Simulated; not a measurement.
# The first electron to leave Te⁵⁺

Aim: remove one electron from each of the outer sub-shells of Te⁵⁺ ([Kr] 4d10 5s1) in turn, let the ion relax, and find the cheapest removal. The parent's configuration is the lowest that an earlier search found at this level.

Program: a radial shooting solver on a logarithmic mesh, Libxc functionals. Level of theory: scalar-relativistic Kohn-Sham, PBEsol, spin-polarised, spherical densities, finite nucleus; open shells are filled with parallel spins first. These are calculated values, not measurements, unless marked.

1 further run of the same task is left out (set aside as unsound or not needed).

## Step 1: What is computed

| Property | Result |
| --- | --- |
| element | tellurium (Z = 52) |
| charge | +5 |
| electrons | 47 |
| configuration | [Kr] 4d10 5s1 |
| nuclear rms radius | 4.7423 fm |

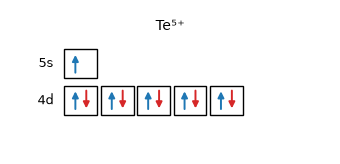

Outer shells as boxes.

In the logs a row gives level, spin channel, occupation and eigenvalue; Etot, Ekin, Encl (electron-nucleus), Eh (Hartree) and Exc are energies, all in hartree; err is the last residual, it the number of iterations.

## Step 2: The parent, Te⁵⁺

From an earlier run at this level the parent has E = -6785.866779 hartree and these outer levels (eV):

```
  level  occupation  energy (eV)
  4s up           1      -222.06
4s down           1      -221.92
  4p up           3      -172.06
4p down           3      -171.88
  4d up           5      -98.981
4d down           5      -98.619
  5s up           1      -65.746
5s down           0      -64.176
```

## Step 3: Remove 5s: [Kr] 4d10

Settings of this run:

```text
Z 52
configuration [Kr] 4d10
relativity scalar-relativistic
functional pbe_sol,pbe_sol
spin polarised
nucleus finite rms 4.7423 fm
c 137.035999084
```

Standard output:

```text
1s      1   1.0000       -1164.45199121
2s      1   1.0000        -180.89323223
2p      1   3.0000        -162.70411158
3s      1   1.0000         -38.16769774
3p      1   3.0000         -32.25388369
3d      1   5.0000         -23.30302260
4s      1   1.0000          -8.71789623
4p      1   3.0000          -6.87725283
4d      1   5.0000          -4.17813203
1s      2   1.0000       -1164.45199121
2s      2   1.0000        -180.89323223
2p      2   3.0000        -162.70411158
3s      2   1.0000         -38.16769774
3p      2   3.0000         -32.25388369
3d      2   5.0000         -23.30302260
4s      2   1.0000          -8.71789623
4p      2   3.0000          -6.87725283
4d      2   5.0000          -4.17813203
Etot -6783.2430025819
Ekin 7106.494982573461
Encl -16285.868824161695
Eh 2566.6481325728737
Exc -170.51729356654127
err 8.641341424286282e-09
it 14
```

E − E(parent) = 71.397 eV.

## Step 4: Remove 4d: [Kr] 4d9 5s1

Settings, as their differences from step 3:

```diff
@@ -1,3 +1,3 @@
 Z 52
-configuration [Kr] 4d10
+configuration [Kr] 4d9 5s1
 relativity scalar-relativistic
```

Standard output:

```text
1s      1   1.0000       -1164.78465747
2s      1   1.0000        -181.25186844
2p      1   3.0000        -163.06081922
3s      1   1.0000         -38.50270177
3p      1   3.0000         -32.58943594
3d      1   5.0000         -23.64417065
4s      1   1.0000          -9.01064254
4p      1   3.0000          -7.15861347
4d      1   5.0000          -4.43529806
5s      1   1.0000          -2.97338331
1s      2   1.0000       -1164.78151551
2s      2   1.0000        -181.23806597
2p      2   3.0000        -163.04961112
3s      2   1.0000         -38.49337670
3p      2   3.0000         -32.57926791
3d      2   5.0000         -23.63075759
4s      2   1.0000          -8.96651153
4p      2   3.0000          -7.11292211
4d      2   4.0000          -4.38464502
5s      2   0.0000          -2.89746320
Etot -6781.86614411185
Ekin 7105.305249783491
Encl -16269.825479252468
Eh 2552.6464815314735
Exc -169.992396174347
err 1.7574904586584932e-09
it 15
```

E − E(parent) = 108.86 eV.

## Step 5: Remove 4p: [Ar] 3d10 4s2 4p5 4d10 5s1

Settings, as their differences from step 4:

```diff
@@ -1,3 +1,3 @@
 Z 52
-configuration [Kr] 4d9 5s1
+configuration [Ar] 3d10 4s2 4p5 4d10 5s1
 relativity scalar-relativistic
```

Standard output:

```text
1s      1   1.0000       -1164.94189889
2s      1   1.0000        -181.33217461
2p      1   3.0000        -163.15055017
3s      1   1.0000         -38.58396614
3p      1   3.0000         -32.67138619
3d      1   5.0000         -23.72098234
4s      1   1.0000          -9.06171487
4p      1   3.0000          -7.20513795
4d      1   5.0000          -4.47223503
5s      1   1.0000          -2.98048307
1s      2   1.0000       -1164.92642272
2s      2   1.0000        -181.32269658
2p      2   3.0000        -163.13713926
3s      2   1.0000         -38.56938498
3p      2   3.0000         -32.65527933
3d      2   5.0000         -23.70510065
4s      2   1.0000          -9.00867701
4p      2   2.0000          -7.15277073
4d      2   5.0000          -4.41994179
5s      2   0.0000          -2.91199619
Etot -6779.137944885175
Ekin 7102.380885340524
Encl -16261.210080833545
Eh 2549.533927408581
Exc -169.8426768007344
err 2.6160069057108307e-09
it 14
```

E − E(parent) = 183.10 eV.

## Step 6: Remove 4s: [Ar] 3d10 4s1 4p6 4d10 5s1

Settings of this run:

```text
Z 52
configuration [Ar] 3d10 4s1 4p6 4d10 5s1
relativity scalar-relativistic
functional pbe_sol,pbe_sol
spin polarised
nucleus finite rms 4.7423 fm
c 137.035999084
```

Standard output:

```text
1s      1   1.0000       -1164.97499218
2s      1   1.0000        -181.36961540
2p      1   3.0000        -163.18353400
3s      1   1.0000         -38.62596678
3p      1   3.0000         -32.71249450
3d      1   5.0000         -23.76231001
4s      1   1.0000          -9.08422811
4p      1   3.0000          -7.22478951
4d      1   5.0000          -4.48741745
5s      1   1.0000          -2.98271969
1s      2   1.0000       -1164.95644363
2s      2   1.0000        -181.35666644
2p      2   3.0000        -163.17053135
3s      2   1.0000         -38.60822904
3p      2   3.0000         -32.69418001
3d      2   5.0000         -23.74438963
4s      2   0.0000          -9.02699563
4p      2   3.0000          -7.16998554
4d      2   5.0000          -4.43489137
5s      2   0.0000          -2.91600747
Etot -6777.281355815755
Ekin 7100.091996116359
Encl -16255.759513599354
Eh 2548.173407753746
Exc -169.7872460865063
err 2.653334693248213e-09
it 14
```

E − E(parent) = 233.62 eV.

## Step 7: Ion rearranged (move 4d to 5p after a removal): [Kr] 4d9 5p1

Settings of this run:

```text
Z 52
configuration [Kr] 4d9 5p1
relativity scalar-relativistic
functional pbe_sol,pbe_sol
spin polarised
nucleus finite rms 4.7423 fm
c 137.035999084
```

Standard output:

```text
1s      1   1.0000       -1164.82880924
2s      1   1.0000        -181.29624361
2p      1   3.0000        -163.10509153
3s      1   1.0000         -38.54830630
3p      1   3.0000         -32.63506489
3d      1   5.0000         -23.68983565
4s      1   1.0000          -9.05475736
4p      1   3.0000          -7.20180828
4d      1   5.0000          -4.47559014
5p      1   1.0000          -2.48908631
1s      2   1.0000       -1164.82634425
2s      2   1.0000        -181.28299454
2p      2   3.0000        -163.09373701
3s      2   1.0000         -38.53959477
3p      2   3.0000         -32.62531446
3d      2   5.0000         -23.67674250
4s      2   1.0000          -9.01156968
4p      2   3.0000          -7.15764620
4d      2   4.0000          -4.42808353
5p      2   0.0000          -2.41425631
Etot -6781.356144207006
Ekin 7104.711712820194
Encl -16266.74372187669
Eh 2550.601099484391
Exc -169.9252346349004
err 2.7270613395734727e-09
it 14
```

E − E(parent) = 122.74 eV.

## Step 8: Results

```
                                          case         final configuration  Δ-SCF (eV)  −ε of the level emptied (eV)
                                     remove 5s                   [Kr] 4d10      71.397                        65.746
                                     remove 4d                [Kr] 4d9 5s1      108.86                        98.619
ion rearranged (move 4d to 5p after a removal)                [Kr] 4d9 5p1      122.74                             -
                                     remove 4p  [Ar] 3d10 4s2 4p5 4d10 5s1      183.10                        171.88
                                     remove 4s  [Ar] 3d10 4s1 4p6 4d10 5s1      233.62                        221.92
```

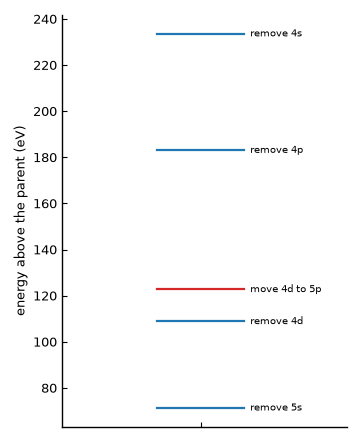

Cost of each removal (blue) and rearrangement (red).

The 5s electron leaves first, at 71.397 eV; the next cheapest, 4d, costs 108.86 eV. 5s is also the highest occupied level of the parent. NIST lists 69 eV (theoretical), between the same two configurations. 

Cost: 6 timed runs behind this took 0.26 to 0.32 s of wall time each (median 0.26 s), on one thread (processor not recorded).
